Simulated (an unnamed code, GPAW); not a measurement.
## WSeS (model structure) sheet: optical absorption

Wanted: the polarisability per area and the absorbance of a WSeS (model structure) sheet. The cell was made here by substitution or stacking, whether or not such a phase is known. The cell is first relaxed with the unnamed code.

Main program and level: GPAW 26.7.0; DFT, PBE, plane-wave PAW (GPAW data sets), scalar-relativistic, RPA, optical limit.

## Step 1: The structure

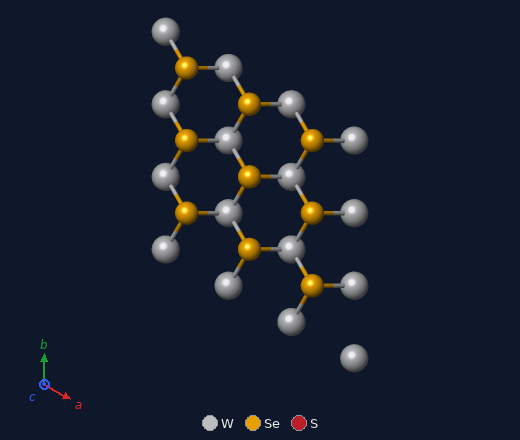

The cell as given, from above (tungsten light grey, selenium orange, sulfur red). 3×3×1 cells are drawn. Bonds to atoms that aren't drawn are left out. S lies hidden behind other atoms in this view. Some periodic images of atoms are drawn too.

The cell holds 3 atoms: 1 W, 1 Se and 1 S. Its edges and angles: a = 3.295 Å, b = 3.295 Å, c = 30.277 Å, α = 90.0°, β = 90.0°, γ = 120.0°. The S of the upper face replaced by Se in a single layer of WS2. Vacuum lies along c. The height across the vacuum is the one that the program set for its solve, not the one typed.

## Step 2: Relaxation

The structure was built or cut out here, so it is relaxed before any spectrum is computed.

This step: DFT, PBE, plane-wave PAW, default files, scalar-relativistic, relaxation (unnamed code).

input.yaml

```yaml
crystal:
  lattice:
    - [3.2954032283, -2.9e-09, 0.0]
    - [-1.6477016117, 2.8539029129, 0.0]
    - [0.0, 0.0, 19.125]
  atoms:
    - { symbol: W, position: [0.0, 0.0, 0.5] }
    - { symbol: Se, position: [0.3333333333, 0.6666666667, 0.58466425] }
    - { symbol: S, position: [0.3333333333, 0.6666666667, 0.41533575] }
  periodic: [true, true, false]
kpoints:
  mp_grid: { grid: [8, 8, 1] }
scf:
  occupations: { method: fermi_dirac, width: 0.05 }
hamiltonian:
  xc: pbe
output:
  forces: true
  stress: true
relax:
  f_tol: 0.02
  max_steps: 50
  cell: {}
```

Launch:

```bash
dft run input.yaml --threads 1 --pin off --max-ram 4096MiB --backend cpu --events-out ev --progress --plain --runs-dir out
```

Numbers of over 12 decimals in the logs are rounded to 6 here.

Output:

```text
Warning: crystal.periodic: the lattice vector that does not repeat stood 0.000° off the slab's normal, 19.125 Å along it as the deck builds it. The run solves the slab on a vector along the normal, 30.277 Å long, with every atom where it was (on the deck's vector they left 15.89 Å outside them, and the widest stretch free of ions among them is 1.62 Å). A fractional position that the run reports is one of the run's ce [...]
crystal.periodic: the lattice vector that does not repeat stood 0.000° off the slab's normal, 19.125 Å along it as the deck builds it. The run solves the slab on a vector along the normal, 30.277 Å long, with every atom where it was (on the deck's vector they left 15.89 Å outside them, and the widest stretch free of ions among them is 1.62 Å). A fractional position that the run reports is one of the run's cell, which [...]
Engine: dft, aarch64-unknown-linux-gnu
Pseudopotentials: kind: paw
Pseudopotential: W, paw, valence charge 14, recommended cutoff 420 eV (normal), W.paw
Pseudopotential: Se, paw, valence charge 16, recommended cutoff 420 eV (normal), Se.paw
Pseudopotential: S, paw, valence charge 6, recommended cutoff 420 eV (normal), S.paw
Functional definition: PBE
  parameter kappa = 0.804
  parameter beta = 0.066725
  exchange = pbe_x(kappa = kappa, mu = beta*pi^2/3)
  correlation = pbe_c(beta = beta)
Crystal: 3 atoms, lattice volume = 284.746 Å³
Basis set: ecut = 420 eV, 5693 PW (Γ), exchange–correlation on 48×48×432 points (8 copies of the dense FFT grid, shifted against one another)
Bands: 22, of which v1, the nominal top of the filled ones, is band 18 counted from 1 (17 counted from 0)
Symmetry: 6 space group operations
Space group: P3m1 (ITA 156), of the structure as read, at distance tolerance 6.6e-5 Å
k-points: 10 of 64 (time reversal used)
Non-local potential: W, projectors of the file, l = 0: 3, l = 1: 2, l = 2: 2, l = 3: 1
Non-local potential: Se, projectors of the file, l = 0: 2, l = 1: 2, l = 2: 3, l = 3: 1
Non-local potential: S, projectors of the file, l = 0: 2, l = 1: 2, l = 2: 2
PAW form: soft (Blöchl's): semilocal exchange-correlation on the pseudo side does not see the compensation charge
PAW one-centre angular grid: W, 590 points (default); XC on 64 Gauss nodes
PAW one-centre angular grid: Se, 590 points (default); XC on 64 Gauss nodes
PAW one-centre angular grid: S, 110 points (default); XC on 64 Gauss nodes
Initial density: superposition of atomic densities (neutral atoms: chi_scale 0, normalization atom), corrected by the library's trained network
Initial wavefunctions: pseudopotential atomic-orbital guess
Functional: x = pbe(κ = 0.804, μ = 0.219515), c = pbe(β = 0.066725)
SCF iter   1: F=—  HF=-16757.893797 eV  |F-HF|=—  |Δ(HF+E_count)|=         —  Δρ=2.69e-3  dr2=1.28e-1  ethr=1.77e-3  ⟨swp⟩=13.5  Hψ=1673  notcnv=0
preconditioner: auto → Resta (q_TF=auto, 1.933 Å⁻¹)  ε∞=2.3  [insulator: Δε(μ)=1.826 eV  Ē_g=8.265 eV  σ=0.050 eV  W_gap=1.00  n_scr=18 (ndim 8)  ℏωp=9.3 eV  f_vac=0.768  D(μ)=0.00/eV (n_scr^D=0)  ε∞_Penn≈2.3  vacuum switching on, ρ_ref=5.0e-3 e/Å³]
SCF iter   2: F=—  HF=-16757.917471 eV  |F-HF|=—  |Δ(HF+E_count)|=   2.37e-2  Δρ=3.30e-3  dr2=2.99e-1  ethr=3.56e-4  ⟨swp⟩=4.2  Hψ=515  notcnv=0  recentre
SCF iter   3: F=—  HF=-16757.888464 eV  |F-HF|=—  |Δ(HF+E_count)|=   2.90e-2  Δρ=1.33e-3  dr2=4.00e-3  ethr=3.56e-4  ⟨swp⟩=3.1  Hψ=348  notcnv=0
SCF iter   4: F=—  HF=-16757.892530 eV  |F-HF|=—  |Δ(HF+E_count)|=   4.07e-3  Δρ=5.20e-4  dr2=2.10e-3  ethr=1.11e-5  ⟨swp⟩=3.3  Hψ=500  notcnv=0
SCF iter   5: F=—  HF=-16757.892292 eV  |F-HF|=—  |Δ(HF+E_count)|=   2.38e-4  Δρ=1.79e-4  dr2=3.66e-4  ethr=5.82e-6  ⟨swp⟩=2.9  Hψ=322  notcnv=0
SCF iter   6: F=—  HF=-16757.892247 eV  |F-HF|=—  |Δ(HF+E_count)|=   4.49e-5  Δρ=9.43e-5  dr2=3.05e-5  ethr=1.02e-6  ⟨swp⟩=3.2  Hψ=370  notcnv=0
SCF iter   7: F=—  HF=-16757.892198 eV  |F-HF|=—  |Δ(HF+E_count)|=   4.91e-5  Δρ=1.67e-5  dr2=3.37e-6  ethr=8.48e-8  ⟨swp⟩=3.6  Hψ=525  notcnv=0
SCF iter   8: F=-16757.892198 eV  HF=-16757.892198 eV  |F-HF|=1.72e-8  |Δ(HF+E_count)|=   1.46e-7  Δρ=3.67e-6  dr2=8.61e-8  ethr=2.78e-10  ⟨swp⟩=7.3  Hψ=1391  notcnv=0
SCF 1 converged in 8 iterations: F = -16757.892198 eV  dr2 = 8.61e-8
  greatest PAW one-centre occupation: 1.000 electrons in one spin orbital (limit 2), on the Se atom at site 1 (counted from 0), in its partial waves of l = 2
relax step   1: F+E_penalty+E_count = -16757.89219756 eV  Δ(F+E_penalty+E_count) = +0.000e0 eV  max|allowed force component| = 2.490e0 eV/Å  Δτ_max = 0.0000 Å  P = -1.885 N/m  Ω = 284.746 Å³  fix = [c, alpha, beta]  reactions: c -0.000 N/m  (8 SCF iters, dr2 threshold 1.00e-7 eV, accepted)
Crystal: 3 atoms, lattice volume = 275.508 Å³
Basis set: ecut = 420 eV, 5477 PW (Γ), exchange–correlation on 48×48×432 points (8 copies of the dense FFT grid, shifted against one another)
Initial density: handed on by an earlier stage of this run
Initial wavefunctions: those handed on with the density
iter 1 solved again at ethr=1.87e-4 eV; its pass at ethr=3.10e-3 eV (dr2=6.72e-2 eV) is discarded
SCF iter   1: F=—  HF=-16757.976527 eV  |F-HF|=—  |Δ(HF+E_count)|=         —  Δρ=3.35e-3  dr2=6.97e-2  ethr=1.87e-4  ⟨swp⟩=2.7  Hψ=1989  notcnv=0
preconditioner: auto → Resta (q_TF=auto, 1.944 Å⁻¹)  ε∞=2.3  [insulator: Δε(μ)=1.791 eV  Ē_g=8.419 eV  σ=0.050 eV  W_gap=1.00  n_scr=18 (ndim 8)  ℏωp=9.5 eV  f_vac=0.766  D(μ)=0.00/eV (n_scr^D=0)  ε∞_Penn≈2.3  vacuum switching on, ρ_ref=5.1e-3 e/Å³]
SCF iter   2: F=—  HF=-16757.982256 eV  |F-HF|=—  |Δ(HF+E_count)|=   5.73e-3  Δρ=2.73e-3  dr2=1.69e-1  ethr=1.87e-4  ⟨swp⟩=3.7  Hψ=413  notcnv=0  recentre
SCF iter   3: F=—  HF=-16757.969257 eV  |F-HF|=—  |Δ(HF+E_count)|=   1.30e-2  Δρ=1.94e-3  dr2=1.57e-2  ethr=1.87e-4  ⟨swp⟩=3.2  Hψ=376  notcnv=0
SCF iter   4: F=—  HF=-16757.967846 eV  |F-HF|=—  |Δ(HF+E_count)|=   1.41e-3  Δρ=4.49e-4  dr2=1.01e-3  ethr=4.36e-5  ⟨swp⟩=2.4  Hψ=369  notcnv=0
SCF iter   5: F=—  HF=-16757.967871 eV  |F-HF|=—  |Δ(HF+E_count)|=   2.44e-5  Δρ=1.96e-4  dr2=1.44e-4  ethr=2.81e-6  ⟨swp⟩=2.9  Hψ=386  notcnv=0
SCF iter   6: F=—  HF=-16757.967881 eV  |F-HF|=—  |Δ(HF+E_count)|=   1.07e-5  Δρ=7.17e-5  dr2=5.51e-5  ethr=3.99e-7  ⟨swp⟩=3.4  Hψ=408  notcnv=0
SCF iter   7: F=—  HF=-16757.967878 eV  |F-HF|=—  |Δ(HF+E_count)|=   3.32e-6  Δρ=2.15e-5  dr2=1.11e-6  ethr=1.53e-7  ⟨swp⟩=2.3  Hψ=292  notcnv=0
SCF iter   8: F=-16757.967879 eV  HF=-16757.967878 eV  |F-HF|=4.18e-8  |Δ(HF+E_count)|=   5.75e-7  Δρ=6.66e-6  dr2=1.32e-7  ethr=8.33e-10  ⟨swp⟩=8.6  Hψ=1159  notcnv=0
SCF 2 converged in 8 iterations: F = -16757.967879 eV  dr2 = 1.32e-7
relax step   2: F+E_penalty+E_count = -16757.96787852 eV  Δ(F+E_penalty+E_count) = -7.568e-2 eV  max|allowed force component| = 1.649e0 eV/Å  Δτ_max = 0.0975 Å  P = +0.427 N/m  Ω = 275.508 Å³  energy of the carried Pulay correction = +3.131e-4 eV  fix = [c, alpha, beta]  reactions: c +0.000 N/m  (8 SCF iters, dr2 threshold 3.00e-7 eV, accepted)
Crystal: 3 atoms, lattice volume = 277.998 Å³
Basis set: ecut = 420 eV, 5537 PW (Γ), exchange–correlation on 48×48×432 points (8 copies of the dense FFT grid, shifted against one another)
iter 1 solved again at ethr=2.60e-5 eV; its pass at ethr=3.10e-3 eV (dr2=9.35e-3 eV) is discarded
SCF iter   1: F=—  HF=-16758.018976 eV  |F-HF|=—  |Δ(HF+E_count)|=         —  Δρ=1.34e-3  dr2=8.63e-3  ethr=2.60e-5  ⟨swp⟩=3.3  Hψ=1868  notcnv=0
preconditioner: auto → Resta (q_TF=auto, 1.941 Å⁻¹)  ε∞=2.3  [insulator: Δε(μ)=1.987 eV  Ē_g=8.400 eV  σ=0.050 eV  W_gap=1.00  n_scr=18 (ndim 8)  ℏωp=9.4 eV  f_vac=0.768  D(μ)=0.00/eV (n_scr^D=0)  ε∞_Penn≈2.3  vacuum switching on, ρ_ref=5.1e-3 e/Å³]
SCF iter   2: F=—  HF=-16758.019354 eV  |F-HF|=—  |Δ(HF+E_count)|=   3.79e-4  Δρ=8.82e-4  dr2=1.75e-2  ethr=2.40e-5  ⟨swp⟩=2.7  Hψ=354  notcnv=0
SCF iter   3: F=—  HF=-16758.017921 eV  |F-HF|=—  |Δ(HF+E_count)|=   1.43e-3  Δρ=5.59e-4  dr2=1.11e-3  ethr=2.40e-5  ⟨swp⟩=2.8  Hψ=342  notcnv=0
SCF iter   4: F=—  HF=-16758.017859 eV  |F-HF|=—  |Δ(HF+E_count)|=   6.14e-5  Δρ=1.59e-4  dr2=6.86e-5  ethr=3.08e-6  ⟨swp⟩=3.3  Hψ=378  notcnv=0
SCF iter   5: F=—  HF=-16758.017848 eV  |F-HF|=—  |Δ(HF+E_count)|=   1.14e-5  Δρ=3.04e-5  dr2=4.09e-6  ethr=1.91e-7  ⟨swp⟩=3.0  Hψ=411  notcnv=0
SCF iter   6: F=—  HF=-16758.017849 eV  |F-HF|=—  |Δ(HF+E_count)|=   8.29e-7  Δρ=1.92e-5  dr2=2.83e-6  ethr=1.14e-8  ⟨swp⟩=3.4  Hψ=450  notcnv=0
SCF iter   7: F=-16758.017848 eV  HF=-16758.017848 eV  |F-HF|=1.12e-9  |Δ(HF+E_count)|=   2.74e-7  Δρ=6.61e-6  dr2=1.72e-7  ethr=8.33e-10  ⟨swp⟩=6.6  Hψ=1191  notcnv=0
SCF 3 converged in 7 iterations: F = -16758.017848 eV  dr2 = 1.72e-7
relax step   3: F+E_penalty+E_count = -16758.01784843 eV  Δ(F+E_penalty+E_count) = -4.997e-2 eV  max|allowed force component| = 8.788e-2 eV/Å  Δτ_max = 0.0387 Å  P = -0.349 N/m  Ω = 277.998 Å³  energy of the carried Pulay correction = +2.277e-4 eV  fix = [c, alpha, beta]  reactions: c -0.000 N/m  (7 SCF iters, dr2 threshold 3.00e-7 eV, accepted)
[...]
relax step   4: F+E_penalty+E_count = -16758.01828616 eV  Δ(F+E_penalty+E_count) = -4.377e-4 eV  max|allowed force component| = 4.517e-2 eV/Å  Δτ_max = 0.0063 Å  P = +0.074 N/m  Ω = 277.468 Å³  energy of the carried Pulay correction = +2.458e-4 eV  fix = [c, alpha, beta]  reactions: c +0.000 N/m  (6 SCF iters, dr2 threshold 3.00e-7 eV, accepted)
[...]
relax step   5: F+E_penalty+E_count = -16758.01839919 eV  Δ(F+E_penalty+E_count) = -1.130e-4 eV  max|allowed force component| = 4.818e-3 eV/Å  Δτ_max = 0.0031 Å  P = +0.028 N/m  Ω = 277.281 Å³  energy of the carried Pulay correction = +2.522e-4 eV  fix = [c, alpha, beta]  reactions: c +0.000 N/m  (6 SCF iters, dr2 threshold 1.28e-7 eV, accepted)
Initial wavefunctions: pseudopotential atomic-orbital guess (no wavefunctions were taken with the density)
iter 1 solved again at ethr=1.28e-7 eV; its pass at ethr=3.10e-3 eV (dr2=4.60e-5 eV) is discarded
SCF iter   1: F=—  HF=-16758.018154 eV  |F-HF|=—  |Δ(HF+E_count)|=         —  Δρ=1.93e-5  dr2=1.61e-7  ethr=1.28e-7  ⟨swp⟩=6.4  Hψ=2773  notcnv=0
preconditioner: auto → Resta (q_TF=auto, 1.941 Å⁻¹)  ε∞=2.3  [insulator: Δε(μ)=1.992 eV  Ē_g=8.431 eV  σ=0.050 eV  W_gap=1.00  n_scr=18 (ndim 8)  ℏωp=9.5 eV  f_vac=0.767  D(μ)=0.00/eV (n_scr^D=0)  ε∞_Penn≈2.3  vacuum switching on, ρ_ref=5.2e-3 e/Å³]
SCF iter   2: F=—  HF=-16758.018144 eV  |F-HF|=—  |Δ(HF+E_count)|=   1.01e-5  Δρ=9.93e-6  dr2=4.12e-8  ethr=4.48e-10  ⟨swp⟩=5.1  Hψ=680  notcnv=0
SCF iter   3: F=—  HF=-16758.018144 eV  |F-HF|=—  |Δ(HF+E_count)|=   3.14e-8  Δρ=1.93e-6  dr2=2.60e-8  ethr=1.14e-10  ⟨swp⟩=2.6  Hψ=430  notcnv=0
SCF iter   4: F=—  HF=-16758.018144 eV  |F-HF|=—  |Δ(HF+E_count)|=   2.20e-9  Δρ=9.32e-7  dr2=5.67e-9  ethr=7.21e-11  ⟨swp⟩=3.1  Hψ=358  notcnv=0
SCF iter   5: F=—  HF=-16758.018144 eV  |F-HF|=—  |Δ(HF+E_count)|=  2.80e-10  Δρ=3.73e-7  dr2=9.18e-10  ethr=1.57e-11  ⟨swp⟩=2.9  Hψ=336  notcnv=0
SCF iter   6: F=—  HF=-16758.018144 eV  |F-HF|=—  |Δ(HF+E_count)|=  1.78e-10  Δρ=1.88e-7  dr2=4.43e-11  ethr=2.55e-12  ⟨swp⟩=3.0  Hψ=349  notcnv=0
SCF iter   7: F=-16758.018144 eV  HF=-16758.018144 eV  |F-HF|=1.53e-10  |Δ(HF+E_count)|=  4.00e-10  Δρ=4.39e-8  dr2=4.17e-12  ethr=1.00e-12  ⟨swp⟩=11.0  Hψ=1475  notcnv=0
SCF 6 converged in 7 iterations: F = -16758.018144 eV  dr2 = 4.17e-12
relax step   6: F+E_penalty+E_count = -16758.01814404 eV  Δ(F+E_penalty+E_count) = +2.552e-4 eV  max|allowed force component| = 4.697e-3 eV/Å  Δτ_max = 0.0000 Å  P = +0.028 N/m  Ω = 277.281 Å³  fix = [c, alpha, beta]  reactions: c +0.000 N/m  stress off target by 2.81e-2 N/m on what of the cell is left free  SCF on the basis re-selected at this cell (its energy is not comparable with the rows above)  (7 SCF iters)
basis re-selected at this cell: Δ(F+E_penalty+E_count) = +2.552e-4 eV, ΔP = +0.000 N/m vs the last step (what re-selecting the basis moved, of the pressure what is left beyond the Pulay correction that the steps carried, after the strain that the cell walked since its last selection, with what the two solves' SCF thresholds leave and, on support functions, any second-order correction that the steps lacked; it is no m [...]
SCF converged after 7 iterations
Free energy (F): -16758.018144 eV
Harris-Foulkes:  -16758.018144 eV  (|F-HF|=1.53e-10)
Internal energy: -16758.018144 eV  (E = F + TS)
E sigma→0 (E₀):  -16758.018144 eV
Fermi energy:    -4.541010 eV
--- Per-component energies (eV) ---
  E_band       = -1142.290811
  E_kinetic    = 676.324185
  E_local      = -81056.769969  (includes V_loc(G=0)·N_el)
  E_nonlocal   = -566.418837
  E_hartree    = 40070.468499
  E_xc         = -468.651006
  E_vxc        = -424.954316  (∫ρ·V_xc dr)
  E_paw        = -11074.239667  (= ΣΔE_a)
  E_vpaw       = 88.591976  (= ΣTr[D̂ρ^β])
  E_aug_tail   = -0.000670  (compensation charges beyond the density's cutoff)
  E_ewald      = 35661.269322
  E_smearing   = -0.000000  (= −TS)
  E_closure    = -0.000000  (closes the sum)
  Σ components = -16758.018144   (vs F -16758.018144, Δ=0.00e0)
--- Forces (eV/Å), atoms counted from 1 ---
  atom   1  W      0.00000000     0.00000000    -0.00348014
  atom   2  Se    -0.00000000    -0.00000000    -0.00121757
  atom   3  S      0.00000000     0.00000000     0.00469717
  max |Σ_I F_I| component: 5.41e-7 eV/Å
--- 2D stress c σ (N/m, compression-positive) ---
        0.028120      -0.000000      -0.000000
       -0.000000       0.028120       0.000000
       -0.000000       0.000000       0.000000
  P = ½ c Tr σ = 0.0281 N/m
--- Relaxed structure (5 steps of the walk, 5 accepted, 1 SCFs on fresh bases) ---
  F+E_penalty+E_count = -16758.01814404 eV   max|allowed force component| = 4.697e-3 eV/Å   (the final SCF, on the basis selected at the relaxed cell)
  cell:  # Å, volume = 277.2807 Å³
    - [3.251917, -2.8267079569704238e-9, 0]
    - [-1.625958, 2.816243, 0]
    - [0, 0, 30.276815125]
  atoms:
    - { symbol: W, position: [-1.4171063434718486e-18, -3.8702509340919363e-17, 0.313901] }
    - { symbol: Se, position: [0.333333, 0.666667, 0.370481] }
    - { symbol: S, position: [0.333333, 0.666667, 0.263124] }
```

Run time: 28 s. Hardware: 1 thread of Arm Neoverse V2, shared host; peak memory 0.45 GiB.

With the open boundary the program solves in a cell lengthened to 30.3 Å along the normal; volumes below are of that cell.

Relaxation path:

```
step  energy less that of the first step (eV)  largest force component (eV/Å)  volume (Å³)
   1                                   0.0000                          2.4901       284.75
   2                                  -0.0757                          1.6489       275.51
   3                                  -0.1256                          0.0879       278.00
   4                                  -0.1261                          0.0452       277.47
   5                                  -0.1262                          0.0048       277.28
  6*                                  -0.1259                          0.0047       277.28
```

Relaxation steps marked * repeat the geometry before them on a plane-wave basis chosen anew for their cell, so energy and pressure can jump there.

Forces are held to the 6 operations that the run works with; a distortion that breaks them can't arise in this run.

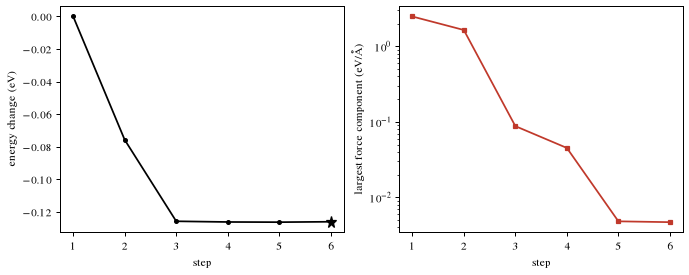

Energy and largest force along the relaxation. Stars mark steps on a basis chosen anew.

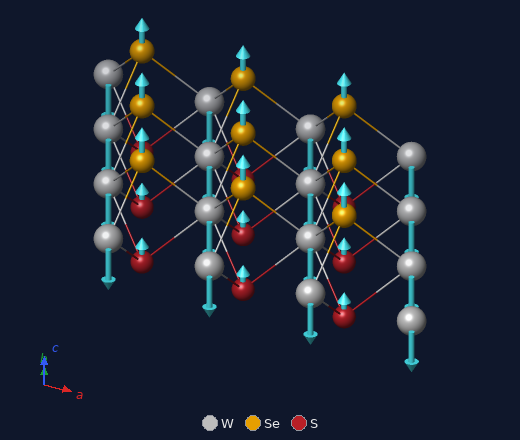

Displacements in the relaxation, exaggerated, measured against the changing cell; the longest in the cell stands for 0.06 Å. Bonds to atoms that aren't drawn are left out. 3×3×1 cells are drawn. Some periodic images of atoms are drawn too.

| cell as run | before | after | change |
| --- | --- | --- | --- |
| a (Å) | 3.295 | 3.252 | -1.3 % |
| b (Å) | 3.295 | 3.252 | -1.3 % |

The atoms that moved most (Å, along periodic axes as changes of fractional coordinates times the final cell, across vacuum about the mean position):

```
atom     dx     dy      dz  length
  W1  0.000  0.000  -0.059   0.059
 Se2  0.000  0.000   0.035   0.035
  S3  0.000  0.000   0.023   0.023
```

The relaxed structure:

```xyz
3
Lattice="3.2519 0.0000 0.0000 -1.6260 2.8162 0.0000 0.0000 0.0000 30.2768" Properties=species:S:1:pos:R:3
W     0.0000    0.0000    9.5039
Se    0.0000    1.8775   11.2170
S     0.0000    1.8775    7.9666
```

The relaxation ends with a largest force component of 0.0047 eV/Å.

(Continued in part 2 of 2.)

[Machine, clock and banner lines and Python warnings are left out of the logs.]

[Logs are printed without paths, hosts, clocks, repeated set-up lines and the standing remarks that a program may print on its own settings, such as how far it seeks lower states.]

[Hosts, paths, dates, database ids (printed as entryN), source tags and the programs' standing remarks are cut or masked in the printed files.]
